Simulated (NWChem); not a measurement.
# S2O (Disulfur monoxide) at B3LYP/def2-TZVP

Aim: the electronic atomisation energy of S2O (Disulfur monoxide) at B3LYP/def2-TZVP, from 3 runs. 

The calculation is run with NWChem 7.3.0.

**The experiment to reproduce.**

NIST CCCBDB quotes, for the gas: dipole moment 1.47 D.

How close the calculation comes is told below.

## 1. The system as given

S2O has 3 atoms, charge 0, and is taken as a singlet. SMILES: `O=S=S`. Geometry: relaxed at PBE0-D4/def2-TZVP.

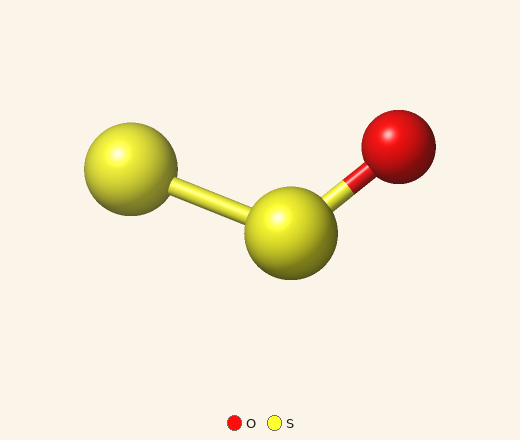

The structure, seen from a chosen angle (oxygen red, sulfur yellow).

## 2. The energy at B3LYP/def2-TZVP

File os2.nw:

```
echo
start os2
memory stack 880 mb heap 220 mb global 1100 mb

geometry units angstroms noautosym nocenter noautoz
  O     0.451630    1.204020    0.493170
  S     0.529120   -0.205510    0.148940
  S    -0.980740   -0.998510   -0.642110
end

basis spherical bse
  * library def2-TZVP
end

dft
  xc b3lyp
  grid coarse
  convergence energy 1e-08
  maxiter 100
  mulliken
  noprint "final vectors analysis"
end

task dft energy
```

Run with:

```console
nwchem os2.nw > os2.out
```

The log of the run:

```text
[...]
          Wavefunction type:  closed shell.
          No. of atoms     :     3
          No. of electrons :    40
[...]
          Charge           :     0
          Spin multiplicity:     1
[...]
          AO basis - number of functions:   105
[...]
              XC Information
              --------------
                         B3LYP Method XC Potential
                     Hartree-Fock (Exact) Exchange  0.200
                        Slater Exchange Functional  0.800 local
                    Becke 1988 Exchange Functional  0.720 non-local
              Lee-Yang-Parr Correlation Functional  0.810
                  VWN I RPA Correlation Functional  0.190 local
[...]
 d= 0,ls=0.0,diis     1   -871.5614352358 -1.01D+03  1.32D-02  1.58D+00     2.5
[...]
 d= 0,ls=0.0,diis    12   -871.6776648528 -1.26D-10  2.95D-07  2.77D-09    22.1
         Total DFT energy =     -871.677664852844
      One electron energy =    -1485.917376084922
           Coulomb energy =      531.916420980872
    Exchange-Corr. energy =      -60.018444300163
 Nuclear repulsion energy =      142.341734551369
[...]
      Total Density - Mulliken Population Analysis
     ---------------------------------------------
    Atom       Charge   Shell Charges
 -----------   ------   -------------------------------------------------------
    1 O    8     8.35   0.79  1.18  0.62  0.92  0.34  1.86  1.81  0.78  0.00  0.03  0.00
    2 S   16    15.54   2.01  0.47  1.48  1.16  0.70  4.18  1.67  0.90  1.86  0.56  0.19  0.33  0.04
    3 S   16    16.12   2.01  0.47  1.49  1.15  0.78  4.18  1.66  0.94  2.24  1.09  0.03  0.06  0.01
[...]
```

It took 23 s on 1 thread of Intel Xeon Platinum 8259CL at 2.50GHz (Skylake/Cascade Lake), shared host; peak memory 0.11 GiB.

## 3. The O atom at the same level

File test.nw:

```
start test
memory stack 880 mb heap 220 mb global 1100 mb

geometry units angstrom noautosym nocenter noautoz
   O      0.000000     0.000000     0.000000
end

basis spherical bse
   O library def2-TZVP
end

dft
   xc b3lyp
   mult 3
   grid coarse
   convergence energy 1e-08
   iterations 100
   mulliken
   print low
end

task dft
```

Run the same way, it converges to -75.09627 Eh (log not shown).

## 4. The S atom

File run.nw:

```
start run
memory stack 880 mb heap 220 mb global 1100 mb

geometry units bohr noautosym nocenter noautoz
  S    0.00000000   0.00000000   0.00000000
end

basis spherical bse
  S library def2-TZVP
end

dft
  xc b3lyp
  mult 3
  grid coarse
  convergence energy 1e-08
  iterations 100
  mulliken
  print low
end

task dft
```

Run the same way, it converges to -398.13237 Eh (log not shown).

## 5. Summary of results

Level: B3LYP/def2-TZVP.

```
                     quantity          value
       molecule: total energy  -871.67766 Eh
      molecule: dipole moment         1.54 D
         O atom: total energy   -75.09627 Eh
                 O atom: ⟨S²⟩          2.003
         S atom: total energy  -398.13237 Eh
                 S atom: ⟨S²⟩          2.004
electronic atomisation energy       8.616 eV
```

**Reading.** Taking the molecule apart into free atoms costs 8.62 eV (831 kJ/mol), before zero-point energy and without spin-orbit coupling. Mulliken charges (molecule) run from -0.35 on O1 to +0.46 on S2. At B3LYP/def2-TZVP: The measured dipole moment is 1.47 D (NIST CCCBDB); the computed value is 0.07 D (5 %) too high.
